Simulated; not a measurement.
# BaThO3 (Pm-3m): a soft mode frozen in, part 2 of 3

Which phase does BaThO3 (Pm-3m) fall into along its unstable mode, and how much energy does it gain?

DFT PBEsol, scalar-relativistic, plane waves, PAW.

So far, highest frequency on the path or at a solved wavevector (cm⁻¹): step 2 (the dispersion) 813. Also lowest frequency on the path (cm⁻¹): step 2 -208.

The database entry behind the starting cell is an old determination (1934), so it need not match the best structure at ambient conditions.

### Step 4. The mode frozen in, largest atomic shift 0.6 Å

The atoms are moved along the unstable eigenvector, the largest shift by 0.6 Å, with the cell fixed.

The input, input.yaml:

```yaml
crystal:
  lattice:
    - [4.48, 4.48, 0.0]
    - [4.48, 0.0, 4.48]
    - [4.48, 0.0, -4.48]
  atoms:
    - { symbol: Ba, position: [0.0, 0.0, 0.0] }
    - { symbol: Ba, position: [0.0, 0.5, 0.5] }
    - { symbol: Th, position: [0.5, 0.25, 0.75] }
    - { symbol: Th, position: [0.5, 0.75, 0.25] }
    - { symbol: O, position: [0.5947018011, 0.0, 0.0] }
    - { symbol: O, position: [0.4052981989, 0.5, 0.5] }
    - { symbol: O, position: [0.5947018011, -0.0947018011, 0.5] }
    - { symbol: O, position: [0.4052981989, 0.5947018011, 0.0] }
    - { symbol: O, position: [0.0, 0.4052981989, 0.0] }
    - { symbol: O, position: [0.0, 0.0947018011, 0.5] }
kpoints:
  mp_grid: { grid: [6, 6, 6] }
hamiltonian:
  xc: pbesol
scf:
  occupations: { method: gaussian, width: 0.02 }
output:
  forces: true
  stress: true
  eigenvalues: true
```

On the command line:

```sh
$ dft run input.yaml --threads 8 --pin off --max-ram 16384MiB --backend cpu --events-out ev --progress --plain --runs-dir out
```

Numbers of over 12 decimals in the logs are rounded to 6 here.

Output:

```text
[...]
Crystal: 10 atoms, lattice volume = 179.831 Å³
Basis set: ecut = 420 eV, 3527 PW (Γ), exchange–correlation on 90×90×90 points (8 copies of the dense FFT grid, shifted against one another)
Bands: 50, of which v1, the nominal top of the filled ones, is band 40 counted from 1 (39 counted from 0)
Symmetry: 12 space group operations
[...]
k-points: 32 of 216
[...]
k-point 0: bands = [... 36 lower, 8.2421, 9.0675, 9.3433, 9.3433, 13.1390, 13.8059, 13.9859, 13.9859, ... 5 higher]
  k-point 1: bands = [... 36 lower, 8.2616, 8.9846, 9.1781, 9.1781, 13.6023, 13.8804, 13.8804, 13.9142, ... 5 higher]
  k-point 2: bands = [... 36 lower, 8.3014, 8.7624, 8.7872, 8.7872, 13.9537, 13.9537, 14.0775, 14.3969, ... 5 higher]
  k-point 31: bands = [... 36 lower, 8.5576, 8.5576, 8.8943, 8.8943, 14.1520, 14.1520, 14.3862, 14.3863, ... 5 higher]
[key lines of the parts left out:]
SCF converged after 7 iterations
Free energy (F): -41221.128999 eV
Fermi energy:    11.241200 eV
P = ⅓ Tr σ = -0.5182 GPa (-5.182 kbar)
```

Elapsed: 4.4 s, on 8 threads of Arm Neoverse V1, shared host; peak memory 0.81 GiB; 32 s of CPU time.

This step gave:

```
pressure                         : -0.5182 GPa
gap on the k-mesh                : 3.796 eV
energy from the undistorted cell : -110.2 meV/atom
```

The energy, extrapolated to zero smearing, is -110.24 meV/atom against the undistorted cell.

The run ends at a pressure of -0.52 GPa, with forces up to 0.25 eV/Å.

### Step 5. Energy along the mode, all amplitudes (two of the runs are shown above)

An imaginary frequency means negative curvature, so the energy should fall and then rise again as anharmonic terms take over.

Numbers from this step:

| Property | Result |
| --- | --- |
| depth at the lowest point sampled | 110.2 meV/atom |
| largest atomic shift at that point | 0.6 Å |

Energy from the parent against largest atomic shift:

```
largest atomic shift (Å)  energy from the parent (meV/atom)
                   0.000                                  0
                   0.040                              -1.22
                   0.080                              -4.85
                   0.140                              -14.5
                   0.220                              -33.9
                   0.320                              -64.2
                   0.450                               -101
                   0.600                               -110
```

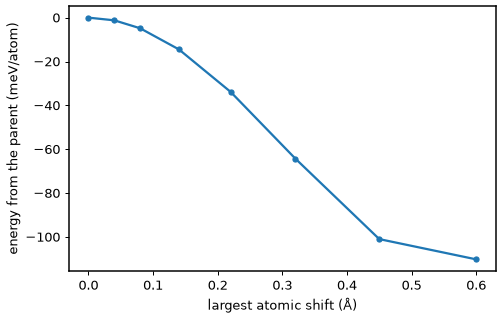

Energy from the parent, plotted against largest atomic shift.

Displacement at unit largest shift by atom:

```
atom   x (Å)   y (Å)   z (Å)   size
 Ba1   0.000   0.000   0.000  0.000
 Ba2   0.000   0.000   0.000  0.000
 Th3   0.000   0.000   0.000  0.000
 Th4   0.000   0.000   0.000  0.000
  O5   0.707   0.707   0.000  1.000
  O6  -0.707  -0.707   0.000  1.000
  O7   0.000   0.707  -0.707  1.000
  O8   0.000  -0.707   0.707  1.000
  O9  -0.707   0.000  -0.707  1.000
 O10   0.707   0.000   0.707  1.000
```

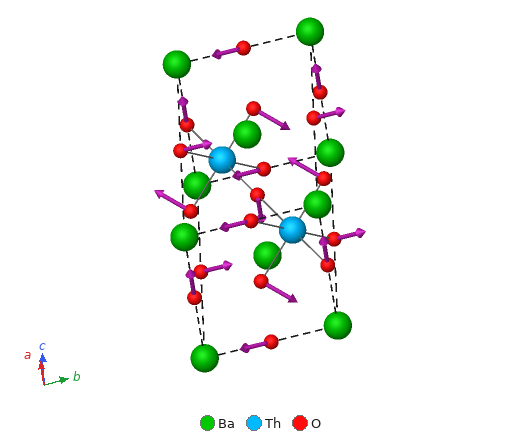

Displacement at unit largest shift as arrows, the longest 1.000 Å. Some periodic images of atoms are drawn too.

The lowest of the steps tried is the last one, at 0.6 Å, 110 meV/atom below the parent; the bottom of the well need not coincide with a step.

### Step 6. Relaxing from the distorted cell

Starting from the lowest point found, the atoms and the shape of the cell are let go at fixed volume.

Edit input.yaml of step 4 so:

```diff
@@ -21,3 +21,3 @@
 scf:
-  occupations: { method: gaussian, width: 0.02 }
+  occupations: { method: fixed }
 output:
@@ -26 +26,6 @@
   eigenvalues: true
+relax:
+  adjacent_minimum: "off"
+  f_tol: 0.002
+  max_steps: 120
+  cell: { stress_tol: 0.03, fix: [volume] }
```

Output:

```text
[...]
Crystal: 10 atoms, lattice volume = 179.831 Å³
Basis set: ecut = 420 eV, 3527 PW (Γ), exchange–correlation on 90×90×90 points (8 copies of the dense FFT grid, shifted against one another)
Bands: 50, of which v1, the nominal top of the filled ones, is band 40 counted from 1 (39 counted from 0)
Symmetry: 12 space group operations
[...]
k-points: 32 of 216
[...]
SCF iter   1: F=—  HF=-41221.208127 eV  |F-HF|=—  |Δ(HF+E_count)|=         —  Δρ=1.52e-2  dr2=3.72e-1  ethr=1.77e-3  ⟨swp⟩=7.0  Hψ=6519  notcnv=0  defer=223
[...]
SCF iter   7: F=-41221.128999 eV  HF=-41221.128999 eV  |F-HF|=3.91e-9  |Δ(HF+E_count)|=   2.41e-7  Δρ=1.73e-6  dr2=5.72e-9  ethr=1.25e-10  ⟨swp⟩=19.6  Hψ=11141  notcnv=0
SCF 1 converged in 7 iterations: F = -41221.128999 eV  dr2 = 5.72e-9
[...]
relax step   1: F+E_penalty+E_count = -41221.12899883 eV  Δ(F+E_penalty+E_count) = +0.000e0 eV  max|allowed force component| = 1.749e-1 eV/Å  Δτ_max = 0.0000 Å  P = -0.519 GPa  Ω = 179.831 Å³  fix = [volume]  reactions: volume -0.519 GPa  (7 SCF iters, dr2 threshold 1.00e-7 eV, accepted)
Basis set: ecut = 420 eV, 3539 PW (Γ), exchange–correlation on 90×90×90 points (8 copies of the dense FFT grid, shifted against one another)
[...]
iter 1 solved again at ethr=7.64e-5 eV; its pass at ethr=3.10e-3 eV (dr2=6.12e-2 eV) is discarded
[...]
SCF iter   6: F=-41221.147376 eV  HF=-41221.147376 eV  |F-HF|=7.83e-8  |Δ(HF+E_count)|=   4.96e-6  Δρ=1.06e-5  dr2=1.52e-7  ethr=1.25e-9  ⟨swp⟩=21.1  Hψ=13406  notcnv=0
SCF 2 converged in 6 iterations: F = -41221.147376 eV  dr2 = 1.52e-7
[...]
relax step   2: F+E_penalty+E_count = -41221.14737576 eV  Δ(F+E_penalty+E_count) = -1.838e-2 eV  max|allowed force component| = 8.601e-2 eV/Å  Δτ_max = 0.0681 Å  P = -0.348 GPa  Ω = 179.831 Å³  energy of the carried Pulay correction = +4.916e-16 eV  fix = [volume]  reactions: volume -0.348 GPa  (6 SCF iters, dr2 threshold 1.00e-6 eV, accepted)
Basis set: ecut = 420 eV, 3503 PW (Γ), exchange–correlation on 90×90×90 points (8 copies of the dense FFT grid, shifted against one another)
[...]
SCF iter   6: F=-41221.168467 eV  HF=-41221.168467 eV  |F-HF|=1.04e-8  |Δ(HF+E_count)|=   4.48e-7  Δρ=3.08e-6  dr2=1.42e-8  ethr=5.92e-10  ⟨swp⟩=2.4  Hψ=5343  notcnv=0
SCF 3 converged in 6 iterations: F = -41221.168467 eV  dr2 = 1.42e-8
relax step   3: F+E_penalty+E_count = -41221.16846670 eV  Δ(F+E_penalty+E_count) = -2.109e-2 eV  max|allowed force component| = 2.361e-2 eV/Å  Δτ_max = 0.0167 Å  P = -0.185 GPa  Ω = 179.831 Å³  energy of the carried Pulay correction = +8.194e-16 eV  fix = [volume]  reactions: volume -0.185 GPa  (6 SCF iters, dr2 threshold 1.00e-6 eV, accepted)
[...]
relax step   4: F+E_penalty+E_count = -41221.16938838 eV  Δ(F+E_penalty+E_count) = -9.217e-4 eV  max|allowed force component| = 8.225e-3 eV/Å  Δτ_max = 0.0107 Å  P = -0.399 GPa  Ω = 179.831 Å³  energy of the carried Pulay correction = -8.194e-17 eV  fix = [volume]  reactions: volume -0.399 GPa  (7 SCF iters, dr2 threshold 7.31e-8 eV, accepted)
[...]
relax step   5: F+E_penalty+E_count = -41221.16955802 eV  Δ(F+E_penalty+E_count) = -1.696e-4 eV  max|allowed force component| = 1.612e-4 eV/Å  Δτ_max = 0.0027 Å  P = -0.339 GPa  Ω = 179.831 Å³  energy of the carried Pulay correction = +3.278e-16 eV  fix = [volume]  reactions: volume -0.339 GPa  (6 SCF iters, dr2 threshold 1.97e-8 eV, accepted)
[...]
relax step   6: F+E_penalty+E_count = -41221.17020928 eV  Δ(F+E_penalty+E_count) = -6.513e-4 eV  max|allowed force component| = 1.710e-4 eV/Å  Δτ_max = 0.0000 Å  P = -0.332 GPa  Ω = 179.831 Å³  fix = [volume]  reactions: volume -0.332 GPa  stress off target by 4.60e-2 GPa on what of the cell is left free  SCF on the basis re-selected at this cell (its energy is not comparable with the rows above)  (6 SCF iters)
[...]
relax step   7: F+E_penalty+E_count = -41221.17022752 eV  Δ(F+E_penalty+E_count) = -1.824e-5 eV  max|allowed force component| = 1.266e-4 eV/Å  Δτ_max = 0.0001 Å  P = -0.346 GPa  Ω = 179.831 Å³  energy of the carried Pulay correction = +1.932e-6 eV  fix = [volume]  reactions: volume -0.346 GPa  (5 SCF iters, dr2 threshold 5.28e-9 eV, accepted)
[...]
SCF iter   1: F=—  HF=-41221.170126 eV  |F-HF|=—  |Δ(HF+E_count)|=         —  Δρ=3.34e-6  dr2=1.41e-8  ethr=9.08e-8  ⟨swp⟩=4.2  Hψ=11084  notcnv=0  defer=254
eigensolver tolerance schedule: the retry pair's looser diagonalisation over-reported the residual by 5164.73 of it (diagonalisation noise at 0.18 of the residual, at the tolerance the schedule requests for it); recorded, not acted on — ethr = c·dr2/N_el stays at c = 1.0e-1
[...]
SCF iter   2: F=—  HF=-41221.170239 eV  |F-HF|=—  |Δ(HF+E_count)|=   1.13e-4  Δρ=3.24e-6  dr2=1.49e-8  ethr=1.76e-11  ⟨swp⟩=3.2  Hψ=4042  notcnv=0  defer=244
[...]
SCF iter   5: F=-41221.170239 eV  HF=-41221.170239 eV  |F-HF|=7.28e-12  |Δ(HF+E_count)|=  4.37e-11  Δρ=5.98e-8  dr2=1.01e-11  ethr=1.00e-12  ⟨swp⟩=20.7  Hψ=11744  notcnv=0
SCF 8 converged in 5 iterations: F = -41221.170239 eV  dr2 = 1.01e-11
relax step   8: F+E_penalty+E_count = -41221.17023907 eV  Δ(F+E_penalty+E_count) = -1.155e-5 eV  max|allowed force component| = 1.277e-4 eV/Å  Δτ_max = 0.0000 Å  P = -0.346 GPa  Ω = 179.831 Å³  fix = [volume]  reactions: volume -0.346 GPa  stress off target by 3.91e-3 GPa on what of the cell is left free  SCF on the basis re-selected at this cell (its energy is not comparable with the rows above)  (5 SCF iters)
[...]
SCF converged after 5 iterations
Free energy (F): -41221.170239 eV
[...]
Internal energy: -41221.170239 eV  (E = F + TS)
E sigma→0 (E₀):  -41221.170239 eV
Fermi energy:    9.435065 eV
[...]
--- Forces (eV/Å), atoms counted from 1 ---
  atom   1  Ba    -0.00000000     0.00000000    -0.00000000
  atom   2  Ba     0.00000000    -0.00000000     0.00000000
  atom   3  Th     0.00000000     0.00000000     0.00000000
  atom   4  Th     0.00000000     0.00000000     0.00000000
  atom   5  O     -0.00012775    -0.00012775     0.00000000
  atom   6  O      0.00012775     0.00012775    -0.00000000
  atom   7  O     -0.00000000    -0.00012775     0.00012775
  atom   8  O      0.00000000     0.00012775    -0.00012775
  atom   9  O      0.00012775     0.00000000     0.00012775
  atom  10  O     -0.00012775    -0.00000000    -0.00012775
  max |Σ_I F_I| component: 4.63e-18 eV/Å
--- Stress (GPa, compression-positive) ---
       -0.345612       0.001956       0.001956
        0.001956      -0.345612      -0.001956
        0.001956      -0.001956      -0.345612
  P = ⅓ Tr σ = -0.3456 GPa (-3.456 kbar)
--- Band table (eV; the first three rows and the last of 32) ---
  k-point 0: bands = [... 36 lower, 8.3218, 9.1647, 9.4351, 9.4351, 13.1130, 13.8245, 14.0114, 14.0114, ... 6 higher]
  k-point 1: bands = [... 36 lower, 8.3141, 9.0729, 9.2597, 9.2597, 13.5882, 13.8924, 13.8924, 13.9370, ... 6 higher]
  k-point 2: bands = [... 36 lower, 8.3244, 8.8239, 8.8390, 8.8390, 13.9682, 13.9682, 14.1025, 14.4320, ... 6 higher]
  k-point 31: bands = [... 36 lower, 8.5780, 8.5780, 8.9777, 8.9777, 14.1931, 14.1931, 14.4553, 14.4553, ... 6 higher]
--- Relaxed structure (6 steps of the walk, 6 accepted, 2 SCFs on fresh bases) ---
  F+E_penalty+E_count = -41221.17023907 eV   max|allowed force component| = 1.277e-4 eV/Å   (the final SCF, on the basis selected at the relaxed cell)
  cell:  # Å, volume = 179.8308 Å³
    - [4.501043, 4.501043, -6.938893903907228e-18]
    - [4.501043, 0.0, 4.501043]
    - [4.459154, 0.041889, -4.459154]
  atoms:
    - { symbol: Ba, position: [-1.161645184805907e-19, 2.1296828388108196e-19, -1.742467777208838e-19] }
    - { symbol: Ba, position: [-1.3552527156068805e-19, 0.5, 0.500000] }
    - { symbol: Th, position: [0.5, 0.250000, 0.75] }
    - { symbol: Th, position: [0.5, 0.75, 0.250000] }
    - { symbol: O, position: [0.587881, 0, 0] }
    - { symbol: O, position: [0.412119, 0.5, 0.500000] }
    - { symbol: O, position: [0.587881, -0.087881, 0.500000] }
    - { symbol: O, position: [0.412119, 0.587881, -5.551115123125783e-17] }
    - { symbol: O, position: [-4.336808689942018e-19, 0.412119, 0.0] }
    - { symbol: O, position: [-8.673617379884035e-19, 0.087881, 0.500000] }
```

Run time: 34 s. Hardware: 8 threads; peak memory 0.83 GiB; 4.2 min of CPU time.

The steps of the relaxation:

```
step  energy less that of the first step (eV)  largest force component (eV/Å)  pressure (GPa)  volume (Å³)
   1                                   0.0000                          0.1749           -0.52       179.83
   2                                  -0.0184                          0.0860           -0.35       179.83
   3                                  -0.0395                          0.0236           -0.19       179.83
   4                                  -0.0404                          0.0082           -0.40       179.83
   5                                  -0.0406                          0.0002           -0.34       179.83
  6*                                  -0.0412                          0.0002           -0.33       179.83
   7                                  -0.0412                          0.0001           -0.35       179.83
  8*                                  -0.0412                          0.0001           -0.35       179.83
```

Relaxation steps marked * repeat the geometry before them on a plane-wave basis chosen anew for their cell, so energy and pressure can jump there.

Forces are held to the 12 operations that the run works with; a distortion that breaks them can't arise in this run.

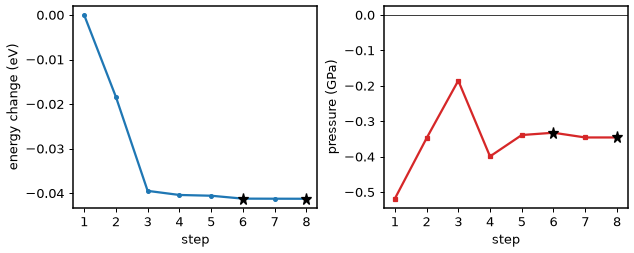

Energy and pressure along the relaxation. Stars mark steps on a basis chosen anew.

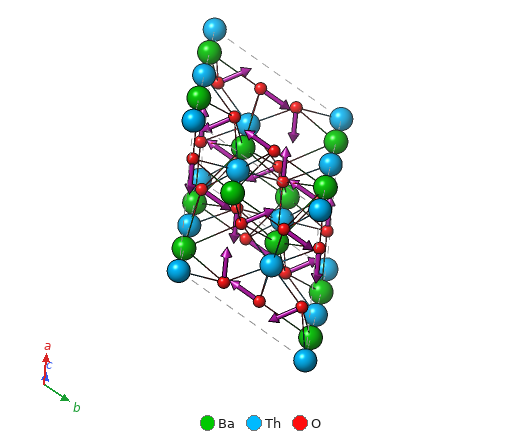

Displacements in the relaxation, exaggerated, measured against the changing cell; the longest in the cell stands for 0.04 Å. Bonds to atoms that aren't drawn are left out. Some periodic images of atoms are drawn too.

```
conventional cell, symmetrised  before   after  change
                         a (Å)   6.336   6.365  +0.5 %
                         b (Å)   6.336   6.365  +0.5 %
                         c (Å)  15.519  15.374  -0.9 %
              volume (Å³/atom)   17.98   17.98  -0.0 %
```

The atoms that moved most (Å, as changes of fractional coordinates times the final cell):

```
atom      dx      dy      dz  length
  O6   0.031   0.031   0.000   0.043
  O9   0.031   0.000   0.031   0.043
  O5  -0.031  -0.031   0.000   0.043
 O10  -0.031   0.000  -0.031   0.043
  O8   0.000   0.031  -0.031   0.043
  O7   0.000  -0.031   0.031   0.043
```

This step gave:

* pressure: -0.3456 GPa
* gap on the k-mesh: 3.678 eV

The distorted start has space group R-3c; the relaxation ends in R-3c.

### Step 7. The new phase in its own primitive cell

The relaxed structure is symmetrised, reduced to its primitive cell and relaxed tightly, as its phonons need.

The input, input.yaml:

```yaml
crystal:
  lattice:
    - [3.182717834, 1.8375429982, 5.1248025724]
    - [-3.182717834, 1.8375429982, 5.1248025724]
    - [0.0, -3.6750859964, 5.1248025724]
  atoms:
    - { symbol: Ba, position: [0.75, 0.75, 0.75] }
    - { symbol: Ba, position: [0.25, 0.25, 0.25] }
    - { symbol: Th, position: [0.5, 0.5, 0.5] }
    - { symbol: Th, position: [0.0, 0.0, 0.0] }
    - { symbol: O, position: [0.3378814261, 0.75, 0.1621185739] }
    - { symbol: O, position: [0.6621185739, 0.25, 0.8378814261] }
    - { symbol: O, position: [0.25, 0.8378814261, 0.6621185739] }
    - { symbol: O, position: [0.75, 0.1621185739, 0.3378814261] }
    - { symbol: O, position: [0.1621185739, 0.3378814261, 0.75] }
    - { symbol: O, position: [0.8378814261, 0.6621185739, 0.25] }
kpoints:
  mp_grid: { grid: [6, 6, 6] }
hamiltonian:
  xc: pbesol
scf:
  occupations: { method: fixed }
output:
  forces: true
  stress: true
  eigenvalues: true
relax:
  adjacent_minimum: "off"
  f_tol: 0.001
  max_steps: 60
  cell: { stress_tol: 0.01, fix: [volume] }
```

Output:

```text
[...]
Crystal: 10 atoms, lattice volume = 179.831 Å³
Basis set: ecut = 420 eV, 3503 PW (Γ), exchange–correlation on 90×90×90 points (8 copies of the dense FFT grid, shifted against one another)
Bands: 50, of which v1, the nominal top of the filled ones, is band 40 counted from 1 (39 counted from 0)
Symmetry: 12 space group operations
[...]
k-points: 32 of 216
[...]
- { symbol: Th, position: [0.5, 0.5, 0.500000] }
    - { symbol: Th, position: [0.0, 0.0, 0.0] }
    - { symbol: O, position: [0.337881, 0.75, 0.162119] }
    - { symbol: O, position: [0.6621185739, 0.250000, 0.837881] }
    - { symbol: O, position: [0.250000, 0.8378814261, 0.662119] }
    - { symbol: O, position: [0.75, 0.162119, 0.337881] }
    - { symbol: O, position: [0.162119, 0.3378814261, 0.75] }
    - { symbol: O, position: [0.837881, 0.662119, 0.25] }
[key lines of the parts left out:]
SCF converged after 8 iterations
Free energy (F): -41221.170239 eV
Fermi energy:    9.435067 eV
P = ⅓ Tr σ = -0.3456 GPa (-3.456 kbar)
```

Run time: 9.4 s. Hardware: 8 threads; peak memory 0.83 GiB.

Little changed from the start: no atom moved by 0.005 Å and no cell edge by 0.1 %.

Numbers from this step:

* direct gap on mesh: 3.678 eV

The largest force component left is 0.18 meV/Å. The volume is held at 17.98 Å³/atom, so a pressure of -0.35 GPa remains at this level.

(Part 2 of 3 ends here.)

[Logs are printed without paths, hosts, clocks, repeated set-up lines and the standing remarks that a program may print on its own settings, such as how far it seeks lower states.]

[Hosts, paths, dates, database ids (printed as entryN), source tags and the programs' standing remarks are cut or masked in the printed files.]
